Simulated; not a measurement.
# CH7BSSi: single points with varied inputs

Aim: run CH7BSSi under a spread of inputs, and see what each costs and gives.

The runs use an electronic-structure code, Gaussian basis; the settings change from run to run.

### Step 1. The relaxed structure

The structure was relaxed beforehand with PBE0-D4 in a triple-zeta def2 set.

SMILES `C[SiH2]BS`, 11 atoms, charge 0, spin multiplicity 1.

Atoms are counted from 1 here; the program's logs count them from 0.

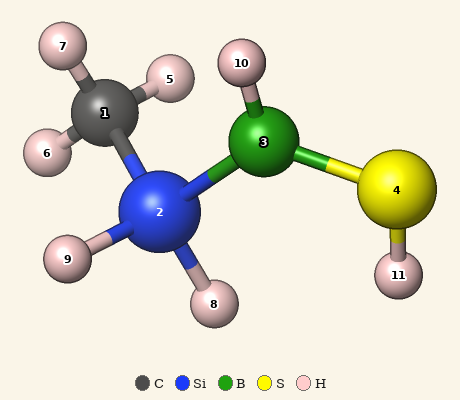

The geometry (carbon dark grey, silicon blue, boron green, sulfur yellow, hydrogen pink); atoms are numbered from 1 in the order of the file.

### Step 2. B97/cc-pVTZ

Options: high accuracy.

Contents of in.yaml:

```yaml
crystal:
  periodic: [false, false, false]
  atoms:
    - {symbol: C, position_ang: [-0.855879, 1.551898, -0.017584]}
    - {symbol: Si, position_ang: [-0.309718, -0.134052, 0.605320]}
    - {symbol: B, position_ang: [1.383532, -0.759387, -0.272281]}
    - {symbol: S, position_ang: [1.543947, -2.309162, -1.097583]}
    - {symbol: H, position_ang: [-1.052024, 1.525900, -1.091711]}
    - {symbol: H, position_ang: [-1.769042, 1.874353, 0.487261]}
    - {symbol: H, position_ang: [-0.081226, 2.299360, 0.167434]}
    - {symbol: H, position_ang: [-1.396866, -1.133571, 0.373964]}
    - {symbol: H, position_ang: [-0.085843, -0.066843, 2.080719]}
    - {symbol: H, position_ang: [2.390177, -0.113209, -0.286514]}
    - {symbol: H, position_ang: [0.298344, -2.792388, -0.928624]}
basis:
  gaussian: {orbitals: cc-pVTZ}
hamiltonian: {xc: {name: B97}}
accuracy: high
output: {forces: true}
```

Command:

```bash
$ dft run in.yaml --threads 2 --pin off --events-out ev --progress --plain --max-ram 4352MiB
```

Log:

```text
Functional definition: B97
  name "B97"
  cite "Becke, J. Chem. Phys. 107, 8554 (1997) doi:10.1063/1.475007"
  parameter cx = 0.1943
  parameter cx0 = 0.8094
  parameter cx1 = 0.5073
  parameter cx2 = 0.7481
  parameter css0 = 0.1737
  parameter css1 = 2.3487
  parameter css2 = -2.4868
  parameter cos0 = 0.9454
  parameter cos1 = 0.7471
  parameter cos2 = -4.5961
  exchange = spin_sum(e_x_unif_s*poly(b97_u_x, cx0, cx1, cx2)) + cx*exact_x
  correlation = spin_sum(e_c_pw_same_spin*poly(b97_u_same, css0, css1, css2))
      + integral(e_c_pw_opposite_spin*poly(b97_u_opposite, cos0, cos1, cos2))
4033 factors; integrals over basis functions are off by at most 2.1e-8 eV
mean field evaluation 1: about -20532.8367 eV, gradient 5.2e1 eV
mean field evaluation 2: about -20528.9253 eV, gradient 6.0e1 eV
mean field evaluation 4: about -20539.4229 eV, gradient 2.6e0 eV
mean field evaluation 8: about -20539.5257 eV, gradient 1.9e-1 eV
mean field evaluation 16: about -20539.5258 eV, gradient 5.6e-5 eV
mean field -20539.52582163 eV, -754.8136517543 hartree, gradient 2.7e-8 eV, S^2 0.000000; 0 other end points of the search recorded, 0 dependent functions left out
the calculation of the forces begins
reference -20539.52582422 eV, -754.8136518493 hartree; 24, 24 occupied and 202, 202 virtual orbitals, 4033 factors
Total energy: -20539.52582422 eV, -754.8136518493 hartree
Atom 0 at    -0.855879     1.551898    -0.017584 Å, force    -0.067410     0.184487    -0.058402 eV/Å
Atom 1 at    -0.309718    -0.134052     0.605320 Å, force    -0.029036    -0.139437     0.129345 eV/Å
Atom 2 at     1.383532    -0.759387    -0.272281 Å, force     0.137531     0.289749     0.108687 eV/Å
Atom 3 at     1.543947    -2.309162    -1.097583 Å, force     0.152090    -0.296689    -0.197392 eV/Å
Atom 4 at    -1.052024     1.525900    -1.091711 Å, force    -0.010975     0.017436    -0.028796 eV/Å
Atom 5 at    -1.769042     1.874353     0.487261 Å, force    -0.026059     0.025026     0.004461 eV/Å
Atom 6 at    -0.081226     2.299360     0.167434 Å, force     0.009299     0.034337    -0.001696 eV/Å
Atom 7 at    -1.396866    -1.133571     0.373964 Å, force    -0.028043    -0.020273     0.004138 eV/Å
Atom 8 at    -0.085843    -0.066843     2.080719 Å, force    -0.000694    -0.000960     0.039246 eV/Å
Atom 9 at     2.390177    -0.113209    -0.286514 Å, force    -0.037751    -0.024519     0.000861 eV/Å
Atom 10 at     0.298344    -2.792388    -0.928624 Å, force    -0.098952    -0.069156    -0.000452 eV/Å
Dipole moment:    -0.146087     0.065065    -0.063938 e Å
```

It took 37 s on 2 threads of AMD EPYC 9B14, shared host; peak memory 1.7 GiB.

Largest force 0.387 eV/Å, dipole 0.83 D.

### Step 3. revPBE/6-31G

Options: atoms shaken by 0.08 Å.

Contents of in.yaml:

```yaml
crystal:
  periodic: [false, false, false]
  atoms:
    - {symbol: C, position_ang: [-0.855476, 1.453096, 0.058507]}
    - {symbol: Si, position_ang: [-0.266972, -0.065263, 0.397207]}
    - {symbol: B, position_ang: [1.420734, -0.802494, -0.329711]}
    - {symbol: S, position_ang: [1.642846, -2.249688, -1.077953]}
    - {symbol: H, position_ang: [-1.084158, 1.571286, -1.157341]}
    - {symbol: H, position_ang: [-1.944864, 1.880445, 0.360561]}
    - {symbol: H, position_ang: [0.061894, 2.268204, 0.252580]}
    - {symbol: H, position_ang: [-1.378885, -1.017941, 0.405036]}
    - {symbol: H, position_ang: [-0.255619, -0.018278, 2.137330]}
    - {symbol: H, position_ang: [2.377216, -0.129616, -0.284367]}
    - {symbol: H, position_ang: [0.291884, -2.762312, -0.853521]}
basis:
  gaussian: {orbitals: 6-31G}
hamiltonian: {xc: {name: revPBE}}
```

Launched as before.

Log:

```text
Functional definition: revPBE
  name "revPBE"
  cite "Zhang & Yang, Phys. Rev. Lett. 80, 890 (1998) doi:10.1103/PhysRevLett.80.890"
  cite "Perdew, Burke & Ernzerhof, Phys. Rev. Lett. 77, 3865 (1996) doi:10.1103/PhysRevLett.77.3865"
  parameter kappa = 1.245
  parameter beta = 0.06672455060314922
  exchange = pbe_x(kappa = kappa, mu = beta*pi^2/3)
  correlation = pbe_c(beta = beta)
757 factors; integrals over basis functions are off by at most 3.0e-4 eV
mean field evaluation 1: about -20524.7592 eV, gradient 4.9e1 eV
mean field evaluation 2: about -20514.9266 eV, gradient 7.0e1 eV
mean field evaluation 4: about -20531.3481 eV, gradient 3.0e0 eV
mean field evaluation 8: about -20531.3620 eV, gradient 5.5e-2 eV
mean field -20531.36205789 eV, -754.5136389705 hartree, gradient 3.3e-5 eV, S^2 0.000000; 0 other end points of the search recorded, 0 dependent functions left out
reference -20531.36209961 eV, -754.5136405035 hartree; 24, 24 occupied and 34, 34 virtual orbitals, 757 factors
Total energy: -20531.36209961 eV, -754.5136405035 hartree
```

It took 0.7 s on 2 threads of AMD EPYC 9B14, shared host.

### Step 4. B97/def2-mTZVPP

Contents of in.yaml:

```yaml
crystal:
  periodic: [false, false, false]
  atoms:
    - {symbol: C, position_ang: [-0.855879, 1.551898, -0.017584]}
    - {symbol: Si, position_ang: [-0.309718, -0.134052, 0.605320]}
    - {symbol: B, position_ang: [1.383532, -0.759387, -0.272281]}
    - {symbol: S, position_ang: [1.543947, -2.309162, -1.097583]}
    - {symbol: H, position_ang: [-1.052024, 1.525900, -1.091711]}
    - {symbol: H, position_ang: [-1.769042, 1.874353, 0.487261]}
    - {symbol: H, position_ang: [-0.081226, 2.299360, 0.167434]}
    - {symbol: H, position_ang: [-1.396866, -1.133571, 0.373964]}
    - {symbol: H, position_ang: [-0.085843, -0.066843, 2.080719]}
    - {symbol: H, position_ang: [2.390177, -0.113209, -0.286514]}
    - {symbol: H, position_ang: [0.298344, -2.792388, -0.928624]}
basis:
  gaussian: {orbitals: def2-mTZVPP}
hamiltonian: {xc: {name: B97}}
output: {forces: true}
```

Launched as before.

Log:

```text
Functional definition: B97
  name "B97"
  cite "Becke, J. Chem. Phys. 107, 8554 (1997) doi:10.1063/1.475007"
  parameter cx = 0.1943
  parameter cx0 = 0.8094
  parameter cx1 = 0.5073
  parameter cx2 = 0.7481
  parameter css0 = 0.1737
  parameter css1 = 2.3487
  parameter css2 = -2.4868
  parameter cos0 = 0.9454
  parameter cos1 = 0.7471
  parameter cos2 = -4.5961
  exchange = spin_sum(e_x_unif_s*poly(b97_u_x, cx0, cx1, cx2)) + cx*exact_x
  correlation = spin_sum(e_c_pw_same_spin*poly(b97_u_same, css0, css1, css2))
      + integral(e_c_pw_opposite_spin*poly(b97_u_opposite, cos0, cos1, cos2))
1185 factors; integrals over basis functions are off by at most 1.3e-3 eV
mean field evaluation 1: about -20532.7844 eV, gradient 5.0e1 eV
mean field evaluation 2: about -20529.1812 eV, gradient 5.8e1 eV
mean field evaluation 4: about -20538.9005 eV, gradient 2.4e0 eV
mean field evaluation 8: about -20538.9789 eV, gradient 1.7e-1 eV
mean field evaluation 16: about -20538.9789 eV, gradient 7.1e-5 eV
mean field -20538.97894973 eV, -754.7935545828 hartree, gradient 7.1e-5 eV, S^2 0.000000; 0 other end points of the search recorded, 0 dependent functions left out
the calculation of the forces begins
reference -20538.97897823 eV, -754.7935556300 hartree; 24, 24 occupied and 103, 103 virtual orbitals, 1185 factors
Total energy: -20538.97897823 eV, -754.7935556300 hartree
Atom 0 at    -0.855879     1.551898    -0.017584 Å, force    -0.038126     0.116280    -0.037031 eV/Å
Atom 1 at    -0.309718    -0.134052     0.605320 Å, force    -0.059787    -0.198457     0.177194 eV/Å
Atom 2 at     1.383532    -0.759387    -0.272281 Å, force     0.114674     0.398936     0.162686 eV/Å
Atom 3 at     1.543947    -2.309162    -1.097583 Å, force     0.200268    -0.381777    -0.252983 eV/Å
Atom 4 at    -1.052024     1.525900    -1.091711 Å, force    -0.022199     0.022619    -0.083122 eV/Å
Atom 5 at    -1.769042     1.874353     0.487261 Å, force    -0.072766     0.045915     0.028971 eV/Å
Atom 6 at    -0.081226     2.299360     0.167434 Å, force     0.044781     0.077047     0.004331 eV/Å
Atom 7 at    -1.396866    -1.133571     0.373964 Å, force     0.018452     0.024269     0.014419 eV/Å
Atom 8 at    -0.085843    -0.066843     2.080719 Å, force    -0.010450    -0.002058    -0.021867 eV/Å
Atom 9 at     2.390177    -0.113209    -0.286514 Å, force    -0.029304    -0.013023     0.003507 eV/Å
Atom 10 at     0.298344    -2.792388    -0.928624 Å, force    -0.145543    -0.089752     0.003894 eV/Å
Dipole moment:    -0.155030     0.051116    -0.055032 e Å
```

It took 4 s on 2 threads of AMD EPYC 9B14, shared host.

Largest force 0.500 eV/Å, dipole 0.83 D.

### Step 5. revPBE/x2c-TZVPPall

Set apart from the defaults: unrestricted orbitals, coordinates scaled by 0.96.

Contents of in.yaml:

```yaml
crystal:
  periodic: [false, false, false]
  atoms:
    - {symbol: C, position_ang: [-0.821644, 1.489822, -0.016881]}
    - {symbol: Si, position_ang: [-0.297329, -0.128690, 0.581107]}
    - {symbol: B, position_ang: [1.328191, -0.729011, -0.261390]}
    - {symbol: S, position_ang: [1.482189, -2.216796, -1.053680]}
    - {symbol: H, position_ang: [-1.009943, 1.464864, -1.048043]}
    - {symbol: H, position_ang: [-1.698280, 1.799379, 0.467771]}
    - {symbol: H, position_ang: [-0.077977, 2.207385, 0.160737]}
    - {symbol: H, position_ang: [-1.340992, -1.088228, 0.359005]}
    - {symbol: H, position_ang: [-0.082409, -0.064169, 1.997490]}
    - {symbol: H, position_ang: [2.294570, -0.108681, -0.275054]}
    - {symbol: H, position_ang: [0.286410, -2.680692, -0.891479]}
basis:
  gaussian: {orbitals: x2c-TZVPPall}
magnetization: {spin_polarized: true, initial_magnetization: 0}
hamiltonian: {xc: {name: revPBE}}
```

Same command.

Log:

```text
Functional definition: revPBE
  name "revPBE"
  cite "Zhang & Yang, Phys. Rev. Lett. 80, 890 (1998) doi:10.1103/PhysRevLett.80.890"
  cite "Perdew, Burke & Ernzerhof, Phys. Rev. Lett. 77, 3865 (1996) doi:10.1103/PhysRevLett.77.3865"
  parameter kappa = 1.245
  parameter beta = 0.06672455060314922
  exchange = pbe_x(kappa = kappa, mu = beta*pi^2/3)
  correlation = pbe_c(beta = beta)
1357 factors; their error is unknown
mean field evaluation 1: about -20571.5850 eV, gradient 5.1e1 eV
mean field evaluation 2: about -20550.1127 eV, gradient 7.4e1 eV
mean field evaluation 4: about -20584.4015 eV, gradient 5.9e0 eV
mean field evaluation 8: about -20584.5811 eV, gradient 1.2e-1 eV
mean field evaluation 16: about -20584.5515 eV, gradient 2.1e-4 eV
mean field -20584.55154381 eV, -756.4683165250 hartree, gradient 3.8e-5 eV, S^2 0.000000; 0 other end points of the search recorded, 0 dependent functions left out
reference -20584.55159927 eV, -756.4683185631 hartree; 24, 24 occupied and 220, 220 virtual orbitals, 1357 factors
Total energy: -20584.55159927 eV, -756.4683185631 hartree
Relativity: scalar
```

It took 3.9 s on 2 threads of AMD EPYC 9B14, shared host.

⟨S²⟩ 0.000.

### Step 6. wB97X/def2-SVPD

Contents of in.yaml:

```yaml
crystal:
  periodic: [false, false, false]
  atoms:
    - {symbol: C, position_ang: [-0.855879, 1.551898, -0.017584]}
    - {symbol: Si, position_ang: [-0.309718, -0.134052, 0.605320]}
    - {symbol: B, position_ang: [1.383532, -0.759387, -0.272281]}
    - {symbol: S, position_ang: [1.543947, -2.309162, -1.097583]}
    - {symbol: H, position_ang: [-1.052024, 1.525900, -1.091711]}
    - {symbol: H, position_ang: [-1.769042, 1.874353, 0.487261]}
    - {symbol: H, position_ang: [-0.081226, 2.299360, 0.167434]}
    - {symbol: H, position_ang: [-1.396866, -1.133571, 0.373964]}
    - {symbol: H, position_ang: [-0.085843, -0.066843, 2.080719]}
    - {symbol: H, position_ang: [2.390177, -0.113209, -0.286514]}
    - {symbol: H, position_ang: [0.298344, -2.792388, -0.928624]}
basis:
  gaussian: {orbitals: def2-SVPD}
hamiltonian: {xc: {name: wB97X}}
```

Launched as before.

Log:

```text
Functional definition: wB97X
  name "wB97X"
  cite "Chai & Head-Gordon, J. Chem. Phys. 128, 084106 (2008) doi:10.1063/1.2834918"
  cite "Becke, J. Chem. Phys. 107, 8554 (1997) doi:10.1063/1.475007"
  parameter omega = 0.3/bohr
  parameter cx = 0.157706
  parameter cx1 = 0.726479
  parameter cx2 = 1.04760
  parameter cx3 = -5.70635
  parameter cx4 = 13.2794
  parameter css1 = -4.33879
  parameter css2 = 18.2308
  parameter css3 = -31.7430
  parameter css4 = 17.2901
  parameter cos1 = 2.37031
  parameter cos2 = -11.3995
  parameter cos3 = 6.58405
  parameter cos4 = -3.78132
  # The coefficients of nought are those of the uniform gas.
  exchange = spin_sum(e_x_unif_sr(omega)*poly(b97_u_x, 1 - cx, cx1, cx2, cx3, cx4)) + cx*exact_x_sr(omega)
      + exact_x_lr(omega)
  correlation = spin_sum(e_c_pw_same_spin*poly(b97_u_same, 1, css1, css2, css3, css4))
      + integral(e_c_pw_opposite_spin*poly(b97_u_opposite, 1, cos1, cos2, cos3, cos4))
1283 factors; their error is unknown
556 factors; integrals over basis functions are off by at most 1.7e-5 eV
mean field evaluation 1: about -20531.3372 eV, gradient 2.8e1 eV
mean field evaluation 2: about -20532.5097 eV, gradient 1.9e1 eV
mean field evaluation 4: about -20533.4029 eV, gradient 5.2e-1 eV
mean field evaluation 8: about -20533.4793 eV, gradient 1.4e-1 eV
mean field evaluation 16: about -20533.4793 eV, gradient 1.9e-5 eV
mean field -20533.47930952 eV, -754.5914465328 hartree, gradient 1.9e-5 eV, S^2 0.000000; 0 other end points of the search recorded, 0 dependent functions left out
reference -20533.47926144 eV, -754.5914447660 hartree; 24, 24 occupied and 123, 123 virtual orbitals, 1283 factors
Total energy: -20533.47926144 eV, -754.5914447660 hartree
```

Wall time 5 s (2 threads of AMD EPYC 9B14, shared host).

(Part 1 of 2 ends here.)
